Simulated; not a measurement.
# C on a Al(110) slab cut from the Fm-3m phase: a line through a two-coordinate scan, part 4 of 4

How does the energy of C on a Al(110) slab cut from the Fm-3m phase (4 atoms of substrate and one adsorbate in a 1 × 1 cell) vary with position of C5 along the second surface vector, from above Al4, at position of C5 along the first surface vector, from above Al4 = 0.500?

DFT PBE, scalar-relativistic, plane waves, PAW. The steps go on from the part before.

### Step 8. Changing settings: xc revpbe

Contents of input.yaml:

```yaml
crystal:
  lattice:
    - [2.8567582919, 0.0, 0.0]
    - [0.0, 4.0400663209, 0.0]
    - [0.0, 0.0, 19.7432786534]
  atoms:
    - { symbol: Al, position: [0.5, 0.5, 0.2026005949] }
    - { symbol: Al, position: [0.0, 0.0, 0.2749482111] }
    - { symbol: Al, position: [0.5, 0.5, 0.3495466412] }
    - { symbol: Al, position: [0.0, 0.0, 0.4175232897] }
    - { symbol: C, position: [0.5, 0.4, 0.4415124125] }
basis:
  ecutwfc: 420
kpoints:
  mp_grid: { grid: [9, 7, 1] }
hamiltonian:
  xc: revpbe
  pseudopotentials: { kind: paw, paw: { folder: soft_1 } }
scf:
  occupations: { method: gaussian, width: 0.1 }
output:
  forces: true
  eigenvalues: true
relax:
  adjacent_minimum: "off"
  f_tol: 0.025
  max_steps: 16
  constraints: [{ sites: [0, 1, 2, 3] }, { sites: [4], fix: xy }]
efield:
  axis: 3
  dipole_correction: true
  ramp_width: 0.04
```

On the command line:

```
$ dft run input.yaml --threads 1 --pin off --max-ram 3072MiB --backend cpu --events-out ev --progress --plain --runs-dir out
```

What it wrote, cut to the lines that bear on the results:

```text
Warning: RAYON_NUM_THREADS=1 ignored (pool sized by the plan → 1); use --threads N
[...]
Pseudopotentials: kind: paw
Pseudopotential: Al, paw, valence charge 3, recommended cutoff 420 eV (normal), <dir>
Pseudopotential: C, paw, valence charge 4, recommended cutoff 420 eV (normal), <dir>
Functional definition: revPBE
[...]
Crystal: 5 atoms, lattice volume = 227.867 Å³
[...]
--- Relaxed structure (4 steps of the walk, 4 accepted, 0 SCFs on fresh bases) ---
  F+E_penalty+E_count = -2406.42515140 eV   max|allowed force component| = 2.790e-3 eV/Å
  atoms:
    - { symbol: Al, position: [0.5, 0.49999999999999994, 0.20260059489999996] }
    - { symbol: Al, position: [0.0, 0.0, 0.27494821109999995] }
    - { symbol: Al, position: [0.5, 0.49999999999999994, 0.34954664119999995] }
    - { symbol: Al, position: [0.0, 0.0, 0.4175232897] }
    - { symbol: C, position: [0.5, 0.39999999999999997, 0.44536212799004105] }
```

Wall time 18 s (1 thread of Intel Xeon Platinum 8488C (Sapphire Rapids), shared host); peak memory 0.46 GiB.

| run | ending | energy change | gap (eV) | force (eV/Å) | cycles | time |
| --- | --- | --- | --- | --- | --- | --- |
| step 7 | converged | - | 0.00 | 1.67 | - | 18 s |
| variant | converged | not comparable | 0.00 | 1.61 | - | 18 s |

Total energies don't compare across a change of functional.

### Step 9. Grid point (3/6, 5/10) of the map's two axes

Contents of input.yaml:

```yaml
crystal:
  lattice:
    - [2.8567582919, 0.0, 0.0]
    - [0.0, 4.0400663209, 0.0]
    - [0.0, 0.0, 19.7432786534]
  atoms:
    - { symbol: Al, position: [0.5, 0.5, 0.2026005949] }
    - { symbol: Al, position: [0.0, 0.0, 0.2749482111] }
    - { symbol: Al, position: [0.5, 0.5, 0.3495466412] }
    - { symbol: Al, position: [0.0, 0.0, 0.4175232897] }
    - { symbol: C, position: [0.5, 0.5, 0.4469079371] }
basis:
  ecutwfc: 420
kpoints:
  mp_grid: { grid: [9, 7, 1] }
hamiltonian:
  xc: pbe
  pseudopotentials: { kind: paw, paw: { folder: soft_1 } }
scf:
  occupations: { method: gaussian, width: 0.1 }
output:
  forces: true
  eigenvalues: true
  write_density: true
  write_potential: true
  elf: true
  volumetric_format: npy
relax:
  adjacent_minimum: "off"
  f_tol: 0.025
  max_steps: 16
  constraints: [{ sites: [0, 1, 2, 3] }, { sites: [4], fix: xy }]
efield:
  axis: 3
  dipole_correction: true
  ramp_width: 0.04
```

On the command line:

```
$ dft run input.yaml --threads 1 --pin off --max-ram 3072MiB --backend cpu --events-out ev --progress --plain --runs-dir out
```

What it wrote:

```text
[... 51 lines left out ...]
SCF 2 converged in 6 iterations: F = -2396.588990 eV  dr2 = 3.07e-11
relax step   2: F+E_penalty+E_count = -2396.58898982 eV  Δ(F+E_penalty+E_count) = -5.368e-5 eV  max|allowed force component| = 1.956e-2 eV/Å  Δτ_max = 0.0015 Å  (6 SCF iters, accepted)
SCF converged after 6 iterations
Free energy (F): -2396.588990 eV
Harris-Foulkes:  -2396.588990 eV  (|F-HF|=4.41e-11)
Internal energy: -2396.578184 eV  (E = F + TS)
E sigma→0 (E₀):  -2396.583587 eV
Entropy (-TS):   -0.010806 eV (-2.161 meV/atom)
Fermi energy:    -0.602266 eV
Dipole field:    D = -0.089428 V/Å  (p = -0.112614 e·Å, saw-weighted, corrected)
Work function:   Φ+ = 5.6393 eV   Φ− = 3.8737 eV
Levels:          The Fermi level and band energies are counted from a zero that moves with the ramp; work functions are not
--- Per-component energies (eV) ---
  E_band       = -81.800133
  E_kinetic    = 161.957195
  E_local      = -3056.142840  (includes V_loc(G=0)·N_el)
  E_nonlocal   = 65.245913
  E_hartree    = 1466.984962
  E_xc         = -192.296497
  E_vxc        = -167.234606  (∫ρ·V_xc dr)
  E_paw        = -1976.250982  (= ΣΔE_a)
  E_vpaw       = -20.180784  (= ΣTr[D̂ρ^β])
  E_aug_tail   = 0.000004  (compensation charges beyond the density's cutoff)
  E_efield     = 0.005035  (sawtooth field / dipole correction)
  E_vefield    = 0.585164  (∫n·V_field dr)
  E_ewald      = 1133.919026
  E_smearing   = -0.010806  (= −TS)
  E_closure    = -0.000000  (closes the sum)
  Σ components = -2396.588990   (vs F -2396.588990, Δ=0.00e0)
--- Forces (eV/Å), atoms counted from 1 ---
  atom   1  Al     0.00000000     0.00000000     0.29613238
  atom   2  Al     0.00000000     0.00000000    -0.04685176
  atom   3  Al     0.00000000     0.00000000    -1.81829437
  atom   4  Al     0.00000000     0.00000000     1.54945290
  atom   5  C      0.00000000     0.00000000     0.01955645
  max |Σ_I F_I| component: 4.41e-6 eV/Å
--- Band table (eV; the first three rows and the last of 20) ---
  k-point 0: bands = ["-12.7198", "-10.0486", "-6.9311", "-4.1058", "-3.5286", "-2.9977", "-1.8844", "-0.7421", "-0.1605", "1.0313", "1.2097", "2.4694", "2.9775"]
  k-point 1: bands = ["-12.5906", "-9.8924", "-6.9031", "-5.3898", "-3.7195", "-3.0994", "-1.6616", "-0.5148", "0.2454", "1.0647", "1.4886", "2.6673", "3.3371"]
  k-point 2: bands = ["-12.2439", "-9.4607", "-7.4678", "-5.9023", "-5.2859", "-2.9372", "-2.2578", "-0.2033", "1.1425", "1.2984", "1.8455", "3.3823", "4.1077"]
  k-point 19: bands = ["-9.9496", "-5.8962", "-5.2511", "-4.5343", "-3.7947", "-3.2931", "-2.6932", "-2.0087", "-1.0540", "-0.7657", "0.0882", "0.6815", "1.8910"]
--- Relaxed structure (2 steps of the walk, 2 accepted, 0 SCFs on fresh bases) ---
  F+E_penalty+E_count = -2396.58898982 eV   max|allowed force component| = 1.956e-2 eV/Å
  atoms:
    - { symbol: Al, position: [0.5, 0.49999999999999994, 0.20260059489999996] }
    - { symbol: Al, position: [0.0, 0.0, 0.27494821109999995] }
    - { symbol: Al, position: [0.5, 0.49999999999999994, 0.34954664119999995] }
    - { symbol: Al, position: [0.0, 0.0, 0.4175232897] }
    - { symbol: C, position: [0.5, 0.49999999999999994, 0.4469835516025022] }
```

It took 13 s on 1 thread of Intel Xeon Platinum 8488C (Sapphire Rapids), shared host; peak memory 0.47 GiB.

The relaxation lowered the energy by 0.000 eV over 2 steps; the largest move was 0.00 Å.

This gives work function 5.64 eV (top face), 3.87 eV (bottom face); dipole along +c -0.113 e·Å per cell.

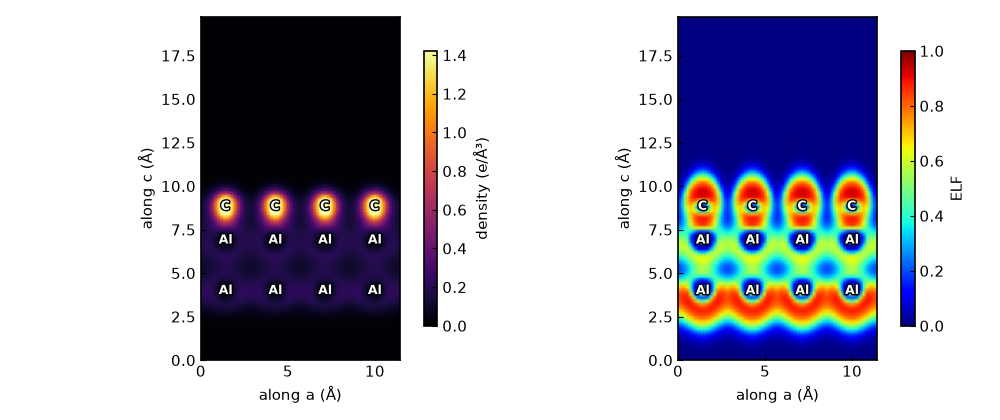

Density (left) and ELF (right) in a lattice plane of the grid's cell (edges 2.86 and 19.74 Å, at 0.500 of the third edge), which holds Al and C. Only atoms in the plane are labelled; the density scale stops at 1.42 e/Å³. Both are smooth fields of the valence electrons: close to the nuclei they are not physical.

The highest ELF values outside the cores: 0.93 beside C, off the lines to its neighbours, 1.0 Å from C; 0.89 on the C–Al line, 0.7 Å from C; 0.89 beside Al, off the lines to its neighbours, 1.1 Å from Al.

### Step 10. What came out

The summary covers parts 1 to 4.

```
position of C5 along the second surface vector, from above Al4  step  energy (eV)  slope (eV per unit fraction)  height above the surface (Å)  work function of the top face (eV)  dipole moment (e·Å)
                                                           0.0     3         1.55                           0.0                          1.32                                7.06               −0.181
                                                           0.1     4         1.46                          −1.9                          1.24                                6.95               −0.176
                                                           0.2     5         0.99                         −11.9                          0.70                                6.10               −0.150
                                                           0.3     6         0.00                          −1.3                          0.40                                5.31               −0.096
                                                           0.4     7         0.25                           4.3                          0.54                                5.50               −0.107
                                                           0.5     9         0.52                           0.0                          0.58                                5.64               −0.113
                                                           0.6     –         0.25                          −4.3                          0.54                                5.50               −0.107
                                                           0.7     –         0.00                           1.3                          0.40                                5.31               −0.096
                                                           0.8     –         0.99                          11.9                          0.70                                6.10               −0.150
                                                           0.9     –         1.46                           1.9                          1.24                                6.95               −0.176
```

Energies count from the lowest point of the line. Rows without a step come from runs not printed here or follow by symmetry. Slopes come from the forces (and the stress, where the cell changes), not from differences of energies.

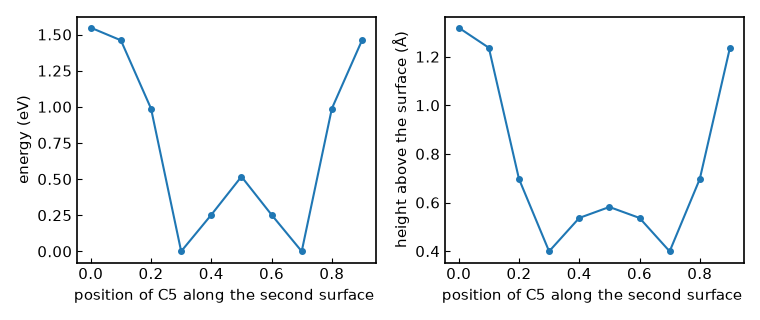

Energy and height above the surface along the line.

| run | outcome |
| --- | --- |
| step 8, run with xc revpbe (against step 7) | converged |

In words: Along the line the energy is lowest at 0.3. The line crosses 2 dips, all of one depth. The highest point computed, at 0.0, lies 1.55 eV above the lowest. This is one cut through a surface in two coordinates; the map's lowest point lies off it.
